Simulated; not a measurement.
**AlNH3 (quartet): B2PLYP, RPA-PBE over a scan of the distance Al1–H4 along a hydrogen transfer, cc-pVDZ**

How well do these functionals follow the top wave-function level for AlNH3 (quartet) over a scan of the distance Al1–H4 along a hydrogen transfer?

Method: cc-pVDZ, all electrons in the functionals, frozen cores in the correlation of double hybrids and RPA; program: unnamed code, Gaussian basis.

To be run: B2PLYP, RPA-PBE, at 1.475 Å; 1.586 Å; 1.695 Å; 1.804 Å; 1.914 Å; 2.023 Å; 2.132 Å; 2.242 Å; 2.351 Å.

13 further runs of the same task are left out: 9 for a known fault of the program, 4 that didn't finish.

### 1 What is computed

The geometry derives from fragments relaxed apart (PBE0/def2-TZVP) and kept rigid, so it is no stationary point. A hydrogen atom is moved between rigid fragments.

5 atoms, charge 0, spin multiplicity 4.

Atoms are counted from 1 here; the program's logs count them from 0.

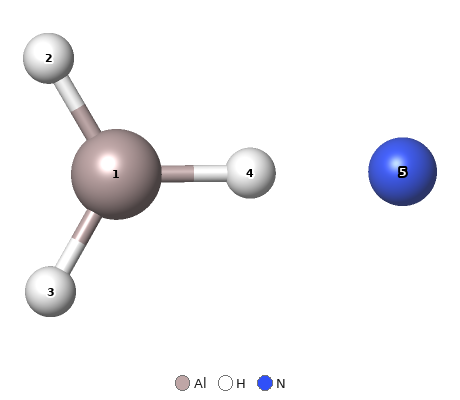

The structure; aluminium light grey, hydrogen white, nitrogen blue; atoms are numbered from 1 in the order of the file.

No dispersion term is added.

The geometry shown and the zero of energy belong to the point 1.586 Å. The yardstick, UCCSDT(Q), and other wave-function levels (R restricted, U unrestricted, valence and pair active spaces) come from earlier runs.

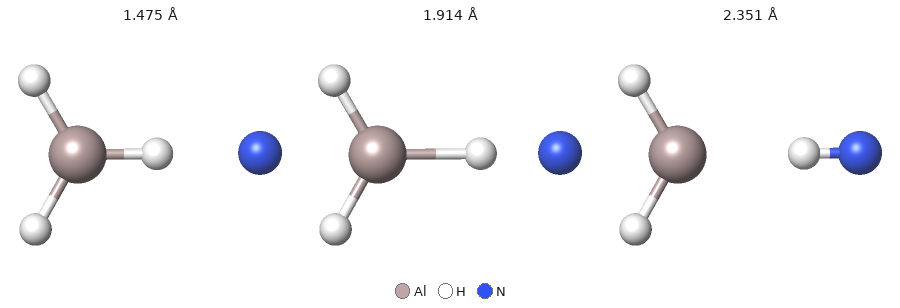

Three points of the scan; sticks are drawn by distance.

### 2 B2PLYP, 1.475 Å

The input, in.yaml:

```yaml
crystal:
  periodic: [false, false, false]
  atoms:
    - {symbol: Al, position_ang: [-1.076637, 0.000000, 0.000000]}
    - {symbol: H, position_ang: [-1.869560, 1.373384, 0.000000]}
    - {symbol: H, position_ang: [-1.869560, -1.373384, 0.000000]}
    - {symbol: H, position_ang: [0.398363, 0.000000, 0.000000]}
    - {symbol: N, position_ang: [2.314363, 0.000000, 0.000000]}
basis:
  gaussian: {orbitals: cc-pVDZ}
magnetization: {spin_polarized: true, initial_magnetization: 3}
hamiltonian: {xc: {name: B2PLYP}}
correlation: {electrons: outside_noble_gas}
```

Started as:

```console
$ dft run in.yaml --threads 1 --pin off --events-out ev --progress --plain --max-ram 2393MiB
```

Log:

```text
Functional definition: B2PLYP
  name "B2PLYP"
  cite "Grimme, J. Chem. Phys. 124, 034108 (2006) doi:10.1063/1.2148954"
  cite "Becke, Phys. Rev. A 38, 3098 (1988) doi:10.1103/PhysRevA.38.3098"
  cite "Lee, Yang & Parr, Phys. Rev. B 37, 785 (1988) doi:10.1103/PhysRevB.37.785"
  parameter a = 0.53
  parameter c = 0.27
  exchange = (1 - a)*b88_x + a*exact_x
  correlation = (1 - c)*lyp_c + c*(mp2_os + mp2_ss)
444 factors; integrals over basis functions are off by at most 1.6e-3 eV
mean field evaluation 1: about -8123.4635 eV, gradient 6.2e0 eV
mean field evaluation 2: about -8123.4875 eV, gradient 6.3e0 eV
mean field evaluation 4: about -8123.9359 eV, gradient 5.3e-1 eV
mean field evaluation 8: about -8123.9408 eV, gradient 1.5e-2 eV
mean field evaluation 16: about -8123.9408 eV, gradient 1.2e-5 eV
mean field -8123.94083279 eV, -298.5493190000 hartree, gradient 2.1e-6 eV, S^2 3.754429; 0 other end points of the search recorded, 0 dependent functions left out
6 core orbitals not correlated: weight in the atoms' cores, before any rotation towards them, 1.000 or more for the frozen orbitals, at most 0.000 for the correlated occupied ones
reference -8123.94097760 eV, -298.5493243219 hartree; 7, 4 occupied and 34, 37 virtual orbitals, 444 factors
second order -5.03409492 eV of doubles, -0.00000000 eV of singles
Total energy: -8125.30018323 eV, -298.5992742074 hartree
```

Wall time 1.4 s (1 thread of Arm Neoverse V2, shared host).

From the report: ⟨S²⟩ of the determinant 3.754 (pure quartet: 3.75).

### 3 B2PLYP, 1.586 Å

The input, in.yaml:

```yaml
crystal:
  periodic: [false, false, false]
  atoms:
    - {symbol: Al, position_ang: [-1.079175, 0.000000, 0.000000]}
    - {symbol: H, position_ang: [-1.872099, 1.373384, 0.000000]}
    - {symbol: H, position_ang: [-1.872099, -1.373384, 0.000000]}
    - {symbol: H, position_ang: [0.506672, 0.000000, 0.000000]}
    - {symbol: N, position_ang: [2.311825, 0.000000, 0.000000]}
basis:
  gaussian: {orbitals: cc-pVDZ}
magnetization: {spin_polarized: true, initial_magnetization: 3}
hamiltonian: {xc: {name: B2PLYP}}
correlation: {electrons: outside_noble_gas}
```

Same command.

Log, shortened:

```text
Functional definition: B2PLYP
  name "B2PLYP"
  cite "Grimme, J. Chem. Phys. 124, 034108 (2006) doi:10.1063/1.2148954"
  cite "Becke, Phys. Rev. A 38, 3098 (1988) doi:10.1103/PhysRevA.38.3098"
  cite "Lee, Yang & Parr, Phys. Rev. B 37, 785 (1988) doi:10.1103/PhysRevB.37.785"
[...]
444 factors; integrals over basis functions are off by at most 1.9e-3 eV
[...]
mean field -8123.96479293 eV, -298.5501995191 hartree, gradient 4.8e-6 eV, S^2 3.756221; 0 other end points of the search recorded, 0 dependent functions left out
6 core orbitals not correlated: weight in the atoms' cores, before any rotation towards them, 1.000 or more for the frozen orbitals, at most 0.000 for the correlated occupied ones
reference -8123.96493800 eV, -298.5502048502 hartree; 7, 4 occupied and 34, 37 virtual orbitals, 444 factors
second order -5.10217360 eV of doubles, -0.00000000 eV of singles
Total energy: -8125.34252487 eV, -298.6008302340 hartree
```

Wall time 1.4 s (1 thread of Arm Neoverse V2, shared host).

From the report: ⟨S²⟩ of the determinant 3.756 (pure quartet: 3.75).

### 4 B2PLYP, 1.695 Å

The input, in.yaml:

```yaml
crystal:
  periodic: [false, false, false]
  atoms:
    - {symbol: Al, position_ang: [-1.081675, 0.000000, 0.000000]}
    - {symbol: H, position_ang: [-1.874599, 1.373384, 0.000000]}
    - {symbol: H, position_ang: [-1.874599, -1.373384, 0.000000]}
    - {symbol: H, position_ang: [0.613325, 0.000000, 0.000000]}
    - {symbol: N, position_ang: [2.309325, 0.000000, 0.000000]}
basis:
  gaussian: {orbitals: cc-pVDZ}
magnetization: {spin_polarized: true, initial_magnetization: 3}
hamiltonian: {xc: {name: B2PLYP}}
correlation: {electrons: outside_noble_gas}
```

Same command.

Log, shortened:

```text
Functional definition: B2PLYP
  name "B2PLYP"
  cite "Grimme, J. Chem. Phys. 124, 034108 (2006) doi:10.1063/1.2148954"
  cite "Becke, Phys. Rev. A 38, 3098 (1988) doi:10.1103/PhysRevA.38.3098"
  cite "Lee, Yang & Parr, Phys. Rev. B 37, 785 (1988) doi:10.1103/PhysRevB.37.785"
[...]
446 factors; integrals over basis functions are off by at most 2.2e-3 eV
[...]
mean field -8123.83208591 eV, -298.5453226262 hartree, gradient 8.5e-6 eV, S^2 3.760495; 0 other end points of the search recorded, 0 dependent functions left out
6 core orbitals not correlated: weight in the atoms' cores, before any rotation towards them, 1.000 or more for the frozen orbitals, at most 0.000 for the correlated occupied ones
reference -8123.83223057 eV, -298.5453279421 hartree; 7, 4 occupied and 34, 37 virtual orbitals, 446 factors
second order -5.19788786 eV of doubles, -0.00000000 eV of singles
Total energy: -8125.23566029 eV, -298.5969030331 hartree
```

Wall time 1.3 s (1 thread of Arm Neoverse V2, shared host).

From the report: ⟨S²⟩ of the determinant 3.760 (pure quartet: 3.75).

From 1.586 Å: +10.3 kJ/mol.

### 5 B2PLYP, 1.804 Å

The input, in.yaml:

```yaml
crystal:
  periodic: [false, false, false]
  atoms:
    - {symbol: Al, position_ang: [-1.084171, 0.000000, 0.000000]}
    - {symbol: H, position_ang: [-1.877095, 1.373384, 0.000000]}
    - {symbol: H, position_ang: [-1.877095, -1.373384, 0.000000]}
    - {symbol: H, position_ang: [0.719829, 0.000000, 0.000000]}
    - {symbol: N, position_ang: [2.306829, 0.000000, 0.000000]}
basis:
  gaussian: {orbitals: cc-pVDZ}
magnetization: {spin_polarized: true, initial_magnetization: 3}
hamiltonian: {xc: {name: B2PLYP}}
correlation: {electrons: outside_noble_gas}
```

Same command.

Log, shortened:

```text
Functional definition: B2PLYP
  name "B2PLYP"
  cite "Grimme, J. Chem. Phys. 124, 034108 (2006) doi:10.1063/1.2148954"
  cite "Becke, Phys. Rev. A 38, 3098 (1988) doi:10.1103/PhysRevA.38.3098"
  cite "Lee, Yang & Parr, Phys. Rev. B 37, 785 (1988) doi:10.1103/PhysRevB.37.785"
[...]
448 factors; integrals over basis functions are off by at most 2.0e-3 eV
[...]
mean field -8123.63166070 eV, -298.5379571354 hartree, gradient 3.4e-6 eV, S^2 3.769539; 0 other end points of the search recorded, 0 dependent functions left out
6 core orbitals not correlated: weight in the atoms' cores, before any rotation towards them, 1.000 or more for the frozen orbitals, at most 0.000 for the correlated occupied ones
reference -8123.63180423 eV, -298.5379624100 hartree; 7, 4 occupied and 34, 37 virtual orbitals, 448 factors
second order -5.32224748 eV of doubles, -0.00000000 eV of singles
Total energy: -8125.06881105 eV, -298.5907714366 hartree
```

Run time: 1.3 s. Hardware: 1 thread of Arm Neoverse V2, shared host.

From the report: ⟨S²⟩ of the determinant 3.770 (pure quartet: 3.75).

From 1.586 Å: +26.4 kJ/mol.

### 6 B2PLYP, 1.914 Å

The input, in.yaml:

```yaml
crystal:
  periodic: [false, false, false]
  atoms:
    - {symbol: Al, position_ang: [-1.086690, 0.000000, 0.000000]}
    - {symbol: H, position_ang: [-1.879614, 1.373384, 0.000000]}
    - {symbol: H, position_ang: [-1.879614, -1.373384, 0.000000]}
    - {symbol: H, position_ang: [0.827310, 0.000000, 0.000000]}
    - {symbol: N, position_ang: [2.304310, 0.000000, 0.000000]}
basis:
  gaussian: {orbitals: cc-pVDZ}
magnetization: {spin_polarized: true, initial_magnetization: 3}
hamiltonian: {xc: {name: B2PLYP}}
correlation: {electrons: outside_noble_gas}
```

Same command.

Log, shortened:

```text
Functional definition: B2PLYP
  name "B2PLYP"
  cite "Grimme, J. Chem. Phys. 124, 034108 (2006) doi:10.1063/1.2148954"
  cite "Becke, Phys. Rev. A 38, 3098 (1988) doi:10.1103/PhysRevA.38.3098"
  cite "Lee, Yang & Parr, Phys. Rev. B 37, 785 (1988) doi:10.1103/PhysRevB.37.785"
[...]
448 factors; integrals over basis functions are off by at most 1.5e-3 eV
[...]
mean field -8123.45645821 eV, -298.5315185625 hartree, gradient 9.0e-6 eV, S^2 3.782647; 0 other end points of the search recorded, 0 dependent functions left out
6 core orbitals not correlated: weight in the atoms' cores, before any rotation towards them, 1.000 or more for the frozen orbitals, at most 0.000 for the correlated occupied ones
reference -8123.45660049 eV, -298.5315237913 hartree; 7, 4 occupied and 34, 37 virtual orbitals, 448 factors
second order -5.46683689 eV of doubles, -0.00000000 eV of singles
Total energy: -8124.93264645 eV, -298.5857674798 hartree
```

Wall time 1.3 s (1 thread of Arm Neoverse V2, shared host).

From the report: ⟨S²⟩ of the determinant 3.783 (pure quartet: 3.75).

From 1.586 Å: +39.5 kJ/mol.

### 7 B2PLYP, 2.023 Å

The input, in.yaml:

```yaml
crystal:
  periodic: [false, false, false]
  atoms:
    - {symbol: Al, position_ang: [-1.089187, 0.000000, 0.000000]}
    - {symbol: H, position_ang: [-1.882110, 1.373384, 0.000000]}
    - {symbol: H, position_ang: [-1.882110, -1.373384, 0.000000]}
    - {symbol: H, position_ang: [0.933813, 0.000000, 0.000000]}
    - {symbol: N, position_ang: [2.301813, 0.000000, 0.000000]}
basis:
  gaussian: {orbitals: cc-pVDZ}
magnetization: {spin_polarized: true, initial_magnetization: 3}
hamiltonian: {xc: {name: B2PLYP}}
correlation: {electrons: outside_noble_gas}
```

Launched as before.

Log, shortened:

```text
Functional definition: B2PLYP
  name "B2PLYP"
  cite "Grimme, J. Chem. Phys. 124, 034108 (2006) doi:10.1063/1.2148954"
  cite "Becke, Phys. Rev. A 38, 3098 (1988) doi:10.1103/PhysRevA.38.3098"
  cite "Lee, Yang & Parr, Phys. Rev. B 37, 785 (1988) doi:10.1103/PhysRevB.37.785"
[...]
448 factors; integrals over basis functions are off by at most 1.0e-3 eV
[...]
mean field -8123.40571244 eV, -298.5296536900 hartree, gradient 4.2e-6 eV, S^2 3.788462; 0 other end points of the search recorded, 0 dependent functions left out
6 core orbitals not correlated: weight in the atoms' cores, before any rotation towards them, 1.000 or more for the frozen orbitals, at most 0.000 for the correlated occupied ones
reference -8123.40585413 eV, -298.5296588969 hartree; 7, 4 occupied and 34, 37 virtual orbitals, 448 factors
second order -5.59871129 eV of doubles, -0.00000000 eV of singles
Total energy: -8124.91750617 eV, -298.5852110850 hartree
```

Run time: 1.3 s. Hardware: 1 thread of Arm Neoverse V2, shared host.

From the report: ⟨S²⟩ of the determinant 3.788 (pure quartet: 3.75).

From 1.586 Å: +41.0 kJ/mol.

### 8 B2PLYP, 2.132 Å

The input, in.yaml:

```yaml
crystal:
  periodic: [false, false, false]
  atoms:
    - {symbol: Al, position_ang: [-1.091683, 0.000000, 0.000000]}
    - {symbol: H, position_ang: [-1.884607, 1.373384, 0.000000]}
    - {symbol: H, position_ang: [-1.884607, -1.373384, 0.000000]}
    - {symbol: H, position_ang: [1.040317, 0.000000, 0.000000]}
    - {symbol: N, position_ang: [2.299317, 0.000000, 0.000000]}
basis:
  gaussian: {orbitals: cc-pVDZ}
magnetization: {spin_polarized: true, initial_magnetization: 3}
hamiltonian: {xc: {name: B2PLYP}}
correlation: {electrons: outside_noble_gas}
```

Launched as before.

Log, shortened:

```text
Functional definition: B2PLYP
  name "B2PLYP"
  cite "Grimme, J. Chem. Phys. 124, 034108 (2006) doi:10.1063/1.2148954"
  cite "Becke, Phys. Rev. A 38, 3098 (1988) doi:10.1103/PhysRevA.38.3098"
  cite "Lee, Yang & Parr, Phys. Rev. B 37, 785 (1988) doi:10.1103/PhysRevB.37.785"
[...]
446 factors; integrals over basis functions are off by at most 1.4e-3 eV
[...]
mean field -8123.51890077 eV, -298.5338132846 hartree, gradient 2.1e-6 eV, S^2 3.779557; 0 other end points of the search recorded, 0 dependent functions left out
6 core orbitals not correlated: weight in the atoms' cores, before any rotation towards them, 1.000 or more for the frozen orbitals, at most 0.000 for the correlated occupied ones
reference -8123.51904244 eV, -298.5338184908 hartree; 7, 4 occupied and 34, 37 virtual orbitals, 446 factors
second order -5.65527264 eV of doubles, -0.00000000 eV of singles
Total energy: -8125.04596605 eV, -298.5899318985 hartree
```

Wall time 1.3 s (1 thread of Arm Neoverse V2, shared host).

From the report: ⟨S²⟩ of the determinant 3.780 (pure quartet: 3.75).

From 1.586 Å: +28.6 kJ/mol.

### 9 B2PLYP, 2.242 Å

The input, in.yaml:

```yaml
crystal:
  periodic: [false, false, false]
  atoms:
    - {symbol: Al, position_ang: [-1.094202, 0.000000, 0.000000]}
    - {symbol: H, position_ang: [-1.887126, 1.373384, 0.000000]}
    - {symbol: H, position_ang: [-1.887126, -1.373384, 0.000000]}
    - {symbol: H, position_ang: [1.147798, 0.000000, 0.000000]}
    - {symbol: N, position_ang: [2.296798, 0.000000, 0.000000]}
basis:
  gaussian: {orbitals: cc-pVDZ}
magnetization: {spin_polarized: true, initial_magnetization: 3}
hamiltonian: {xc: {name: B2PLYP}}
correlation: {electrons: outside_noble_gas}
```

Same command.

Log, shortened:

```text
Functional definition: B2PLYP
  name "B2PLYP"
  cite "Grimme, J. Chem. Phys. 124, 034108 (2006) doi:10.1063/1.2148954"
  cite "Becke, Phys. Rev. A 38, 3098 (1988) doi:10.1103/PhysRevA.38.3098"
  cite "Lee, Yang & Parr, Phys. Rev. B 37, 785 (1988) doi:10.1103/PhysRevB.37.785"
[...]
448 factors; integrals over basis functions are off by at most 1.0e-3 eV
[...]
mean field -8123.72011613 eV, -298.5412078125 hartree, gradient 9.0e-6 eV, S^2 3.768082; 0 other end points of the search recorded, 0 dependent functions left out
6 core orbitals not correlated: weight in the atoms' cores, before any rotation towards them, 1.000 or more for the frozen orbitals, at most 0.000 for the correlated occupied ones
reference -8123.72025795 eV, -298.5412130241 hartree; 7, 4 occupied and 34, 37 virtual orbitals, 448 factors
second order -5.59775226 eV of doubles, -0.00000000 eV of singles
Total energy: -8125.23165106 eV, -298.5967556965 hartree
```

It took 1.4 s on 1 thread of Arm Neoverse V2, shared host.

From the report: ⟨S²⟩ of the determinant 3.768 (pure quartet: 3.75).

From 1.586 Å: +10.7 kJ/mol.

### 10 B2PLYP, 2.351 Å

The input, in.yaml:

```yaml
crystal:
  periodic: [false, false, false]
  atoms:
    - {symbol: Al, position_ang: [-1.096698, 0.000000, 0.000000]}
    - {symbol: H, position_ang: [-1.889622, 1.373384, 0.000000]}
    - {symbol: H, position_ang: [-1.889622, -1.373384, 0.000000]}
    - {symbol: H, position_ang: [1.254302, 0.000000, 0.000000]}
    - {symbol: N, position_ang: [2.294302, 0.000000, 0.000000]}
basis:
  gaussian: {orbitals: cc-pVDZ}
magnetization: {spin_polarized: true, initial_magnetization: 3}
hamiltonian: {xc: {name: B2PLYP}}
correlation: {electrons: outside_noble_gas}
```

The command is unchanged.

Log, shortened:

```text
Functional definition: B2PLYP
  name "B2PLYP"
  cite "Grimme, J. Chem. Phys. 124, 034108 (2006) doi:10.1063/1.2148954"
  cite "Becke, Phys. Rev. A 38, 3098 (1988) doi:10.1103/PhysRevA.38.3098"
  cite "Lee, Yang & Parr, Phys. Rev. B 37, 785 (1988) doi:10.1103/PhysRevB.37.785"
[...]
446 factors; integrals over basis functions are off by at most 1.7e-3 eV
[...]
mean field -8123.80933781 eV, -298.5444866487 hartree, gradient 3.0e-6 eV, S^2 3.762101; 0 other end points of the search recorded, 0 dependent functions left out
6 core orbitals not correlated: weight in the atoms' cores, before any rotation towards them, 1.000 or more for the frozen orbitals, at most 0.000 for the correlated occupied ones
reference -8123.80947981 eV, -298.5444918671 hartree; 7, 4 occupied and 34, 37 virtual orbitals, 446 factors
second order -5.47553275 eV of doubles, -0.00000000 eV of singles
Total energy: -8125.28787365 eV, -298.5988218387 hartree
```

It took 1.4 s on 1 thread of Arm Neoverse V2, shared host.

From the report: ⟨S²⟩ of the determinant 3.762 (pure quartet: 3.75).

From 1.586 Å: +5.3 kJ/mol.

### 11 RPA-PBE, 1.475 Å

The input, in.yaml:

```yaml
crystal:
  periodic: [false, false, false]
  atoms:
    - {symbol: Al, position_ang: [-1.076637, 0.000000, 0.000000]}
    - {symbol: H, position_ang: [-1.869560, 1.373384, 0.000000]}
    - {symbol: H, position_ang: [-1.869560, -1.373384, 0.000000]}
    - {symbol: H, position_ang: [0.398363, 0.000000, 0.000000]}
    - {symbol: N, position_ang: [2.314363, 0.000000, 0.000000]}
basis:
  gaussian: {orbitals: cc-pVDZ}
magnetization: {spin_polarized: true, initial_magnetization: 3}
hamiltonian: {xc: {name: PBE}}
correlation: {method: rpa, electrons: outside_noble_gas}
```

The command is unchanged.

Log, shortened:

```text
Functional definition: PBE
  name "PBE"
  cite "Perdew, Burke & Ernzerhof, Phys. Rev. Lett. 77, 3865 (1996) doi:10.1103/PhysRevLett.77.3865"
  parent pbe
[...]
444 factors; integrals over basis functions are off by at most 1.6e-3 eV
[...]
mean field -8123.87109617 eV, -298.5467562266 hartree, gradient 5.7e-6 eV, S^2 3.752319; 0 other end points of the search recorded, 0 dependent functions left out
6 core orbitals not correlated: weight in the atoms' cores, before any rotation towards them, 1.000 or more for the frozen orbitals, at most 0.000 for the correlated occupied ones
reference -8108.50859598 eV, -297.9821947576 hartree; 7, 4 occupied and 34, 37 virtual orbitals, 444 factors
Total energy: -8117.67294471 eV, -298.3189783617 hartree
```

Run time: 1.1 s. Hardware: 1 thread of Arm Neoverse V2, shared host.

From the report: ⟨S²⟩ of the determinant 3.752 (pure quartet: 3.75).

### 12 RPA-PBE, 1.586 Å

The input, in.yaml:

```yaml
crystal:
  periodic: [false, false, false]
  atoms:
    - {symbol: Al, position_ang: [-1.079175, 0.000000, 0.000000]}
    - {symbol: H, position_ang: [-1.872099, 1.373384, 0.000000]}
    - {symbol: H, position_ang: [-1.872099, -1.373384, 0.000000]}
    - {symbol: H, position_ang: [0.506672, 0.000000, 0.000000]}
    - {symbol: N, position_ang: [2.311825, 0.000000, 0.000000]}
basis:
  gaussian: {orbitals: cc-pVDZ}
magnetization: {spin_polarized: true, initial_magnetization: 3}
hamiltonian: {xc: {name: PBE}}
correlation: {method: rpa, electrons: outside_noble_gas}
```

Launched as before.

Log, shortened:

```text
Functional definition: PBE
  name "PBE"
  cite "Perdew, Burke & Ernzerhof, Phys. Rev. Lett. 77, 3865 (1996) doi:10.1103/PhysRevLett.77.3865"
  parent pbe
[...]
444 factors; integrals over basis functions are off by at most 1.9e-3 eV
[...]
mean field -8124.00056689 eV, -298.5515141878 hartree, gradient 4.7e-6 eV, S^2 3.753087; 0 other end points of the search recorded, 0 dependent functions left out
6 core orbitals not correlated: weight in the atoms' cores, before any rotation towards them, 1.000 or more for the frozen orbitals, at most 0.000 for the correlated occupied ones
reference -8108.40781911 eV, -297.9784912760 hartree; 7, 4 occupied and 34, 37 virtual orbitals, 444 factors
Total energy: -8117.68722599 eV, -298.3195031892 hartree
```

It took 1.1 s on 1 thread of Arm Neoverse V2, shared host.

From the report: ⟨S²⟩ of the determinant 3.753 (pure quartet: 3.75).

### 13 RPA-PBE, 1.695 Å

The input, in.yaml:

```yaml
crystal:
  periodic: [false, false, false]
  atoms:
    - {symbol: Al, position_ang: [-1.081675, 0.000000, 0.000000]}
    - {symbol: H, position_ang: [-1.874599, 1.373384, 0.000000]}
    - {symbol: H, position_ang: [-1.874599, -1.373384, 0.000000]}
    - {symbol: H, position_ang: [0.613325, 0.000000, 0.000000]}
    - {symbol: N, position_ang: [2.309325, 0.000000, 0.000000]}
basis:
  gaussian: {orbitals: cc-pVDZ}
magnetization: {spin_polarized: true, initial_magnetization: 3}
hamiltonian: {xc: {name: PBE}}
correlation: {method: rpa, electrons: outside_noble_gas}
```

Same command.

Log, shortened:

```text
Functional definition: PBE
  name "PBE"
  cite "Perdew, Burke & Ernzerhof, Phys. Rev. Lett. 77, 3865 (1996) doi:10.1103/PhysRevLett.77.3865"
  parent pbe
[...]
446 factors; integrals over basis functions are off by at most 2.2e-3 eV
[...]
mean field -8123.99974645 eV, -298.5514840373 hartree, gradient 7.8e-6 eV, S^2 3.754523; 0 other end points of the search recorded, 0 dependent functions left out
6 core orbitals not correlated: weight in the atoms' cores, before any rotation towards them, 1.000 or more for the frozen orbitals, at most 0.000 for the correlated occupied ones
reference -8108.12442639 eV, -297.9680767858 hartree; 7, 4 occupied and 34, 37 virtual orbitals, 446 factors
Total energy: -8117.55743285 eV, -298.3147333793 hartree
```

Wall time 1.1 s (1 thread of Arm Neoverse V2, shared host).

From the report: ⟨S²⟩ of the determinant 3.755 (pure quartet: 3.75).

From 1.586 Å: +12.5 kJ/mol.

(Continued in part 2 of 2.)
